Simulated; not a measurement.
# How long are the bonds of Mg₀.₅₉₄Zn₀.₄₀₆O?

A rock-salt alloy, Mg₀.₅₉₄Zn₀.₄₀₆O, in a cell of 128 atoms. Calculated with the PBE functional (a plane-wave cutoff of 420 eV and 3 × 3 × 1 k-points). The mixed sites were filled with the most evenly mixed of several hundred random fillings, and cell and atoms were relaxed.

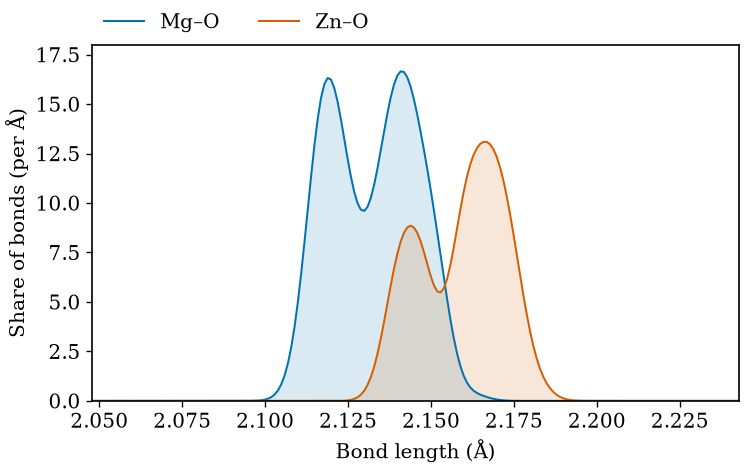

Mg–O bonds average 2.132 Å and Zn–O bonds 2.159 Å. The mean over all bonds is 2.143 Å. The curves are smoothed by 0.004 Å.

Measured cost: 7.7 s on 1 × NVIDIA GB200 with 32 threads of Arm Neoverse V2, shared host (cell relaxation, PBE, Mg19Zn13O32, 128 atoms, k-mesh 3×3×1, cutoff 420 eV).
